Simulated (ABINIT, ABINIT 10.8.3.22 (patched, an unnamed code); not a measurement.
# AlAs (F-43m): one start, several treatments of the self-energy

How much does the gap of AlAs (F-43m) depend on the approximation to the self-energy?

Calculated with ABINIT 10.8.3.22 (patched build); LDA and many-body steps on it, plane waves.

**The experiments to reproduce.**

- Gap 3.018 eV: lowest direct gap at Gamma; earlier measurement quoted from literature, technique not stated; 300 K; bulk crystal (pure AlAs, literature value used as model input) (quoted in “Simultaneous Measurement of Mid-Infrared Refractive Indices in Thin-Film Heterostructures: Methodology and Results for GaAs/AlGaAs”, 2023, arxiv:2301.08293).

## (1) The starting structure

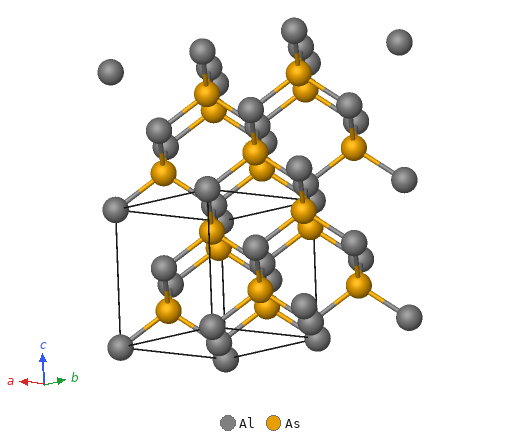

The starting structure, seen from a free direction (aluminium grey, arsenic orange). 1×2×2 cells are drawn. This picture shows the conventional cell, with its axes. Bonds to atoms that aren't drawn are left out. Some periodic images of atoms are drawn too.

The cell and positions come from the Crystallography Open Database and are kept as given unless a step says otherwise.

## (2) Empty states on the mesh, 4×4×4 mesh, 90 bands

This step: ABINIT 10.8.3.22 (patched build); DFT, LDA, plane waves, norm-conserving pseudopotentials.

The sums over transitions need many empty states on a uniform mesh; this step solves for them.

File run.abi:

```
acell 3*1.0 Angstrom
rprim 
  0.000000000000 2.830400000000 2.830400000000
  2.830400000000 0.000000000000 2.830400000000
  2.830400000000 2.830400000000 -0.000000000000
ntypat 2
znucl 13 33
natom 2
typat 1 2
xred 
  0.000000000000 0.000000000000 0.000000000000
  0.250000000000 0.250000000000 0.250000000000
pp_dirpath "pseudos"
pseudos "Al.upf, As.upf"
ecut 34
ngkpt 4 4 4
nshiftk 1
shiftk 0 0 0
kptopt 1
chksymbreak 0
iscf -2
irdden 1
istwfk *1
nband 90
nbdbuf 8
tolwfr 1e-09
nstep 60
prtvol 0
indata_prefix "in"
outdata_prefix "out"
tmpdata_prefix "tmp"
```

The run is started by

```bash
> abinit run.abi > log
```

Numbers of over 12 decimals in the logs are rounded to 6 here.

Output:

```text
.Version 10.8.3.22 of ABINIT. v10.8.2 released Aug 2026.

 Symmetries : space group F-4 3 m (#216); Bravais cF (face-center cubic)
[... echo of the input left out ...]
== DATASET  1 ==================================================================
-   mpi_nproc: 1, omp_nthreads: -1 (-1 if OMP is not activated)

--- !DatasetInfo
iteration_state: {dtset: 1, }
dimensions: {natom: 2, nkpt: 8, mband: 90, nsppol: 1, nspinor: 1, nspden: 1, mpw: 2914, }
cutoff_energies: {ecut:  34.0, pawecutdg:  -1.0, }
[...]
2.61986    2.75124    2.75124    2.75124    2.75196    2.75196    2.90838    2.90838
   2.90838    2.98024    2.98024    2.98024    2.99050    2.99050    3.04423    3.04423
   3.04426    3.06113
 prteigrs : prtvol=0 or 1, do not print more k-points.

== END DATASET(S) ==============================================================
================================================================================

 -outvars: echo values of variables after computation  --------
            nband          90
             nkpt           8
          spgroup         216
 [... the other variables as echoed above ...]

 Calculation completed.
```

Elapsed: 38 s, on 1 MPI rank of Arm Neoverse V2, shared host; peak memory 0.09 GiB.

Numbers from this step:

- gap: 1.351 eV
- k of the valence top: 0, 0, 0
- k of the conduction bottom: 0.5, 0.5, 0
- least direct gap: 1.835 eV
- k points computed: 8
- lowest point of the top converged band, above the valence top: 70.1548 eV

On this mesh the gap is 1.351 eV.

The density comes from a self-consistent run that is not shown.

## (3) Screening, 4×4×4 mesh, 39 bands, screening to 114.3 eV

The RPA dielectric matrix is built and inverted for each q.

This step: RPA screening on LDA, plane waves, norm-conserving pseudopotentials.

run.abi, as its differences from that of step 2:

```diff
@@ -20,10 +20,11 @@
 chksymbreak 0
-iscf -2
-irdden 1
 istwfk *1
-nband 90
-nbdbuf 8
-tolwfr 1e-09
-nstep 60
-prtvol 0
+occopt 1
+irdwfk 1
+optdriver 3
+nband 39
+ecuteps 4.2
+inclvkb 2
+awtr 1
+symchi 1
 indata_prefix "in"
```

The run is started by

```bash
> abinit run.abi > log
```

Output:

```text
.Version 10.8.3.22 of ABINIT. v10.8.2 released Aug 2026.

 Symmetries : space group F-4 3 m (#216); Bravais cF (face-center cubic)
[... echo of the input left out ...]
== DATASET  1 ==================================================================
-   mpi_nproc: 1, omp_nthreads: -1 (-1 if OMP is not activated)

--- !DatasetInfo
iteration_state: {dtset: 1, }
dimensions: {natom: 2, nkpt: 8, mband: 39, nsppol: 1, nspinor: 1, nspden: 1, mpw: 2914, }
cutoff_energies: {ecut:  34.0, pawecutdg:  -1.0, }
electrons: {nelect:   1.80000000E+01, charge:   0.00000000E+00, occopt:   1.00000000E+00, tsmear:   1.00000000E-02, }

 SCREENING: Calculation of the susceptibility and dielectric matrices

 Based on a program developped by R.W. Godby, V. Olevano, G. Onida, and L. Reining.
 Incorporated in ABINIT by V. Olevano, G.-M. Rignanese, and M. Torrent.
.Using double precision arithmetic ; gwpc =  8

[... cell and pseudopotentials left out ...]
--------------------------------------------------------------------------------

 ==== K-mesh for the wavefunctions ====
 Number of points in the irreducible wedge :     8
[... list of points left out ...]
 Together with 24 symmetry operations and time-reversal symmetry
 yields    64 points in the full Brillouin Zone.

 ==== Q-mesh for the screening function ====
 Number of points in the irreducible wedge :     8
[... list of points left out ...]
 Together with 24 symmetry operations and time-reversal symmetry
 yields    64 points in the full Brillouin Zone.

 setmesh: FFT mesh size selected  =    27x   27x   27
          total number of points  =        19683

 vcoul_init : cutoff-mode = AUXILIARY_FUNCTION
 q-points for optical limit:   1
     1)      0.000010    0.000020    0.000030

- screening: taking advantage of time-reversal symmetry
- Maximum band index for partially occupied states nbvw = 9
- Remaining bands to be divided among processors   nbcw = 30
- Number of bands treated by each node ~30

 Number of electrons calculated from density =   18.0000; Expected =   18.0000
 average of density, n =  0.058817
 r_s =    1.5952
 omega_plasma =   23.3941 [eV]

 calculating chi0 at frequencies [eV] :
  1    0.000000E+00    0.000000E+00
  2    0.000000E+00    2.339413E+01

--------------------------------------------------------------------------------
  q-point number  1        q = ( 0.000000, 0.000000, 0.000000) [r.l.u.]
--------------------------------------------------------------------------------
[... chi0 elements left out ...]
 For q-point:  0.000010 0.000020 0.000030
  dielectric constant =  15.6257
  dielectric constant without local fields =  17.5351

  Average fulfillment of the sum rule on Im[epsilon] for q-point    1 :     37.81  [%]
[... wings left out ...]
  q-point number  2        q = ( 0.250000, 0.000000, 0.000000) [r.l.u.]
--------------------------------------------------------------------------------
[... chi0 elements left out ...]
  Average fulfillment of the sum rule on Im[epsilon] for q-point    2 :     48.57  [%]

 [... 6 further q-points ...]
```

The job ended after 13 s (1 MPI rank; peak memory 0.17 GiB).

This step gave:

- ε∞ with local fields, on this mesh, along the program's q direction: 15.63
- the same without local fields: 17.54
- plasma frequency: 23.39 eV
- plane waves in the screening matrix: 137

Local fields lower ε∞ by 11 %. On a Γ-centred mesh this coarse the value itself is usually too large, while a short band sum pulls it down.

## (4) G0W0, Godby-Needs plasmon pole

The self-energy is evaluated for the states that the input lists, and the levels follow from it, in one-shot runs by the linearised quasiparticle equation.

This step: G0W0 on LDA, plane waves, norm-conserving pseudopotentials.

run.abi, as its differences from that of step 3:

```diff
@@ -23,8 +23,17 @@
 irdwfk 1
-optdriver 3
+optdriver 4
 nband 39
+gwcalctyp 0
+ecutsigx 34
+symsigma 1
+nkptgw 2
+kptgw 
+  0.0000000000 0.0000000000 0.0000000000
+  0.5000000000 0.5000000000 0.0000000000
+bdgw 
+  7 13
+  8 11
 ecuteps 4.2
-inclvkb 2
-awtr 1
-symchi 1
+irdscr 1
+ppmodel 1
 indata_prefix "in"
```

The run is started by

```bash
> abinit run.abi > log
```

Output:

```text
.Version 10.8.3.22 of ABINIT. v10.8.2 released Aug 2026.

 Symmetries : space group F-4 3 m (#216); Bravais cF (face-center cubic)
[... echo of the input left out ...]
== DATASET  1 ==================================================================
-   mpi_nproc: 1, omp_nthreads: -1 (-1 if OMP is not activated)

--- !DatasetInfo
iteration_state: {dtset: 1, }
dimensions: {natom: 2, nkpt: 8, mband: 39, nsppol: 1, nspinor: 1, nspden: 1, mpw: 2914, }
cutoff_energies: {ecut:  34.0, pawecutdg:  -1.0, }
electrons: {nelect:   1.80000000E+01, charge:   0.00000000E+00, occopt:   1.00000000E+00, tsmear:   1.00000000E-02, }

 SIGMA: Calculation of the GW corrections

 Based on a program developped by R.W. Godby, V. Olevano, G. Onida, and L. Reining.
 Incorporated in ABINIT by V. Olevano, G.-M. Rignanese, and M. Torrent.
.Using double precision arithmetic ; gwpc =  8

[... cell and pseudopotentials left out ...]
--------------------------------------------------------------------------------

 ==== K-mesh for the wavefunctions ====
 Number of points in the irreducible wedge :     8
[... list of points left out ...]
 Together with 24 symmetry operations and time-reversal symmetry
 yields    64 points in the full Brillouin Zone.

 ==== Q-mesh for screening function ====
 Number of points in the irreducible wedge :     8
[... list of points left out ...]
 Together with 24 symmetry operations and time-reversal symmetry
 yields    64 points in the full Brillouin Zone.

 vcoul_init : cutoff-mode = AUXILIARY_FUNCTION
 q-points for optical limit:   1
     1)      0.000010    0.000020    0.000030
 setmesh: FFT mesh size selected  =    40x   40x   40
          total number of points  =        64000

 Number of electrons calculated from density =   18.0000; Expected =   18.0000
 average of density, n =  0.058817
 r_s =    1.5952
 omega_plasma =   23.3941 [eV]

 === KS Band Gaps ===
  >>>> For spin  1
   Minimum direct gap =   1.8347 [eV], located at k-point      :   0.0000  0.0000  0.0000
   Fundamental gap    =   1.3509 [eV], Top of valence bands at :   0.0000  0.0000  0.0000
                                       Bottom of conduction at :   0.5000  0.5000  0.0000
 SIGMA fundamental parameters:
 PLASMON POLE MODEL  1
 number of plane-waves for SigmaX                 2891
 number of plane-waves for SigmaC and W            137
 number of plane-waves for wavefunctions          2891
 number of bands                                    39
 number of independent spin polarizations            1
 number of spinorial components                      1
 number of k-points in IBZ                           8
 number of q-points in IBZ                           8
 number of symmetry operations                      24
 number of k-points in BZ                           64
 number of q-points in BZ                           64
 number of frequencies for dSigma/dE                 9
 frequency step for dSigma/dE [eV]                0.25
 number of omega for Sigma on real axis              0
 max omega for Sigma on real axis  [eV]           0.00
 zcut for avoiding poles [eV]                     0.10

 EPSILON^-1 parameters (SCR file):
 dimension of the eps^-1 matrix on file            137
 dimension of the eps^-1 matrix used               137
 number of plane-waves for wavefunctions          2891
 number of bands                                    39
 number of q-points in IBZ                           8
 number of frequencies                               2
 number of real frequencies                          1
 number of imag frequencies                          1

 matrix elements of self-energy operator (all in [eV])

 Perturbative Calculation

--- !SelfEnergy_ee
iteration_state: {dtset: 1, }
kpoint     : [   0.000,    0.000,    0.000, ]
spin       : 1
KS_gap     :    1.835
QP_gap     :    2.882
Delta_QP_KS:    1.048
data: !SigmaeeData |
     Band     E0 <VxcDFT>   SigX SigC(E0)      Z dSigC/dE  Sig(E)    E-E0       E
        7   3.709 -12.770 -15.317   1.955   0.785  -0.274 -13.235  -0.464   3.244
        8   3.709 -12.770 -15.317   1.955   0.785  -0.274 -13.235  -0.464   3.244
        9   3.709 -12.770 -15.317   1.955   0.785  -0.274 -13.235  -0.464   3.244
       10   5.544 -11.842  -7.656  -3.450   0.792  -0.263 -11.259   0.583   6.127
       11   7.973  -9.499  -4.835  -3.984   0.785  -0.274  -8.965   0.534   8.507
       12   7.973  -9.499  -4.835  -3.984   0.785  -0.274  -8.965   0.534   8.507
       13   7.973  -9.499  -4.835  -3.984   0.785  -0.274  -8.965   0.534   8.507

--- !SelfEnergy_ee
iteration_state: {dtset: 1, }
kpoint     : [   0.500,    0.500,    0.000, ]
spin       : 1
KS_gap     :    3.523
QP_gap     :    4.501
Delta_QP_KS:    0.978
data: !SigmaeeData |
     Band     E0 <VxcDFT>   SigX SigC(E0)      Z dSigC/dE  Sig(E)    E-E0       E
        8   1.536 -11.442 -14.619   2.413   0.770  -0.298 -12.031  -0.589   0.947
        9   1.536 -11.442 -14.619   2.413   0.770  -0.298 -12.031  -0.589   0.947
       10   5.060  -8.534  -4.576  -3.472   0.801  -0.248  -8.145   0.389   5.449
       11   5.922  -9.156  -5.076  -3.452   0.798  -0.252  -8.655   0.501   6.423

== END DATASET(S) ==============================================================
================================================================================

 -outvars: echo values of variables after computation  --------
           etotal      0.0000000000E+00
            nband          39
             nkpt           8
          spgroup         216
 [... the other variables as echoed above ...]

 Calculation completed.
```

Elapsed: 5.7 s, on 1 MPI rank; peak memory 0.18 GiB.

Numbers from this step:

| Quantity | Value |
| --- | --- |
| G0W0 gap on the points computed | 2.205 eV |
| starting gap on the mesh | 1.351 eV |
| k of the valence top | 0, 0, 0 |
| k of the conduction bottom | 0.5, 0.5, 0 |
| Z at the valence top | 0.785 |
| Z at the conduction bottom | 0.801 |
| least direct G0W0 gap on the computed points | 2.883 eV |

The gap on the mesh goes from 1.35 eV to 2.20 eV, a correction of +0.85 eV.

## (5) G0W0, Hybertsen-Louie plasmon pole

run.abi, as its differences from that of step 4:

```diff
@@ -37,3 +37,3 @@
 irdscr 1
-ppmodel 1
+ppmodel 2
 indata_prefix "in"
```

The run is started by

```bash
> abinit run.abi > log
```

Output:

```text
.Version 10.8.3.22 of ABINIT. v10.8.2 released Aug 2026.

 Symmetries : space group F-4 3 m (#216); Bravais cF (face-center cubic)
[... echo of the input left out ...]
== DATASET  1 ==================================================================
-   mpi_nproc: 1, omp_nthreads: -1 (-1 if OMP is not activated)

--- !DatasetInfo
iteration_state: {dtset: 1, }
dimensions: {natom: 2, nkpt: 8, mband: 39, nsppol: 1, nspinor: 1, nspden: 1, mpw: 2914, }
cutoff_energies: {ecut:  34.0, pawecutdg:  -1.0, }
electrons: {nelect:   1.80000000E+01, charge:   0.00000000E+00, occopt:   1.00000000E+00, tsmear:   1.00000000E-02, }

 SIGMA: Calculation of the GW corrections

 Based on a program developped by R.W. Godby, V. Olevano, G. Onida, and L. Reining.
 Incorporated in ABINIT by V. Olevano, G.-M. Rignanese, and M. Torrent.
.Using double precision arithmetic ; gwpc =  8

[... cell and pseudopotentials left out ...]
--------------------------------------------------------------------------------

 ==== K-mesh for the wavefunctions ====
 Number of points in the irreducible wedge :     8
[... list of points left out ...]
 Together with 24 symmetry operations and time-reversal symmetry
 yields    64 points in the full Brillouin Zone.

 ==== Q-mesh for screening function ====
 Number of points in the irreducible wedge :     8
[... list of points left out ...]
 Together with 24 symmetry operations and time-reversal symmetry
 yields    64 points in the full Brillouin Zone.

 vcoul_init : cutoff-mode = AUXILIARY_FUNCTION
 q-points for optical limit:   1
     1)      0.000010    0.000020    0.000030
 setmesh: FFT mesh size selected  =    40x   40x   40
          total number of points  =        64000

 Number of electrons calculated from density =   18.0000; Expected =   18.0000
[...]
number of omega for Sigma on real axis              0
 max omega for Sigma on real axis  [eV]           0.00
 zcut for avoiding poles [eV]                     0.10

 EPSILON^-1 parameters (SCR file):
 dimension of the eps^-1 matrix on file            137
 dimension of the eps^-1 matrix used               137
 number of plane-waves for wavefunctions          2891
 number of bands                                    39
 number of q-points in IBZ                           8
 number of frequencies                               2
 number of real frequencies                          1
 number of imag frequencies                          1

 matrix elements of self-energy operator (all in [eV])

 Perturbative Calculation

--- !SelfEnergy_ee
iteration_state: {dtset: 1, }
kpoint     : [   0.000,    0.000,    0.000, ]
spin       : 1
KS_gap     :    1.835
QP_gap     :    2.780
Delta_QP_KS:    0.946
data: !SigmaeeData |
     Band     E0 <VxcDFT>   SigX SigC(E0)      Z dSigC/dE  Sig(E)    E-E0       E
        7   3.709 -12.770 -15.317   1.789   0.842  -0.188 -13.408  -0.638   3.071
        8   3.709 -12.770 -15.317   1.789   0.842  -0.188 -13.408  -0.638   3.071
        9   3.709 -12.770 -15.317   1.789   0.842  -0.188 -13.408  -0.638   3.071
[...]
--- !SelfEnergy_ee
iteration_state: {dtset: 1, }
kpoint     : [   0.500,    0.500,    0.000, ]
spin       : 1
KS_gap     :    3.523
QP_gap     :    4.557
Delta_QP_KS:    1.033
data: !SigmaeeData |
     Band     E0 <VxcDFT>   SigX SigC(E0)      Z dSigC/dE  Sig(E)    E-E0       E
[...]
10   5.060  -8.534  -4.576  -3.781   0.850  -0.177  -8.383   0.151   5.210
       11   5.922  -9.156  -5.076  -3.759   0.848  -0.179  -8.883   0.273   6.195

== END DATASET(S) ==============================================================
================================================================================

 -outvars: echo values of variables after computation  --------
           etotal      0.0000000000E+00
            nband          39
             nkpt           8
          spgroup         216
 [... the other variables as echoed above ...]

 Calculation completed.
```

It took 6.2 s on 1 MPI rank; peak memory 0.18 GiB.

Numbers from this step:

- G0W0 gap on the points computed: 2.139 eV
- starting gap on the mesh: 1.351 eV
- k of the valence top: 0, 0, 0
- k of the conduction bottom: 0.5, 0.5, 0
- Z at the valence top: 0.842
- Z at the conduction bottom: 0.85
- least direct G0W0 gap on the computed points: 2.781 eV

Against G0W0 in ABINIT (4×4×4 mesh, 39 bands, screening to 114.3 eV, Godby-Needs plasmon pole), the gap moves by −0.066 eV.

## (6) G0W0, von der Linden-Horsch plasmon pole

run.abi, as its differences from that of step 5:

```diff
@@ -37,3 +37,3 @@
 irdscr 1
-ppmodel 2
+ppmodel 3
 indata_prefix "in"
```

The run is started by

```bash
> abinit run.abi > log
```

Output:

```text
.Version 10.8.3.22 of ABINIT. v10.8.2 released Aug 2026.

 Symmetries : space group F-4 3 m (#216); Bravais cF (face-center cubic)
[... echo of the input left out ...]
== DATASET  1 ==================================================================
-   mpi_nproc: 1, omp_nthreads: -1 (-1 if OMP is not activated)

--- !DatasetInfo
iteration_state: {dtset: 1, }
dimensions: {natom: 2, nkpt: 8, mband: 39, nsppol: 1, nspinor: 1, nspden: 1, mpw: 2914, }
cutoff_energies: {ecut:  34.0, pawecutdg:  -1.0, }
[...]
Band     E0 <VxcDFT>   SigX SigC(E0)      Z dSigC/dE  Sig(E)    E-E0       E
[...]
10   5.060  -8.534  -4.576  -3.889   0.863  -0.159  -8.474   0.060   5.119
       11   5.922  -9.156  -5.076  -3.848   0.860  -0.163  -8.957   0.199   6.121

== END DATASET(S) ==============================================================
================================================================================

 -outvars: echo values of variables after computation  --------
           etotal      0.0000000000E+00
            nband          39
             nkpt           8
          spgroup         216
 [... the other variables as echoed above ...]

 Calculation completed.
```

Elapsed: 3.6 s, on 1 MPI rank; peak memory 0.18 GiB.

This step gave:

- G0W0 gap on the points computed: 2.152 eV
- starting gap on the mesh: 1.351 eV
- k of the valence top: 0, 0, 0
- k of the conduction bottom: 0.5, 0.5, 0
- least direct G0W0 gap on the computed points: 2.923 eV

Against G0W0 in ABINIT (4×4×4 mesh, 39 bands, screening to 114.3 eV, Godby-Needs plasmon pole), the gap moves by −0.053 eV.

[end of part 1 of 2]

[Paths, hosts, dates, memory and timing lines, banners, echoed tables and standing remarks are left out of the program output.]

[Logs are printed without paths, hosts, clocks, repeated set-up lines and the standing remarks that a program may print on its own settings, such as how far it seeks lower states.]

[Runs of the session that timed out or met a known fault of the program may be left out.]

[Hosts, paths, dates, database ids (printed as entryN), source tags and the programs' standing remarks are cut or masked in the printed files.]

[G0W0 gaps are taken among the corrected bands and points alone; a level outside them can change the order at an edge.]

[Where the unnamed code stands beside ABINIT at settings called matched, ABINIT's density can come from a denser mesh and the files from another edition; pairs whose starting gaps differed by over 0.03 eV were left out, so agreement reads better than it is.]
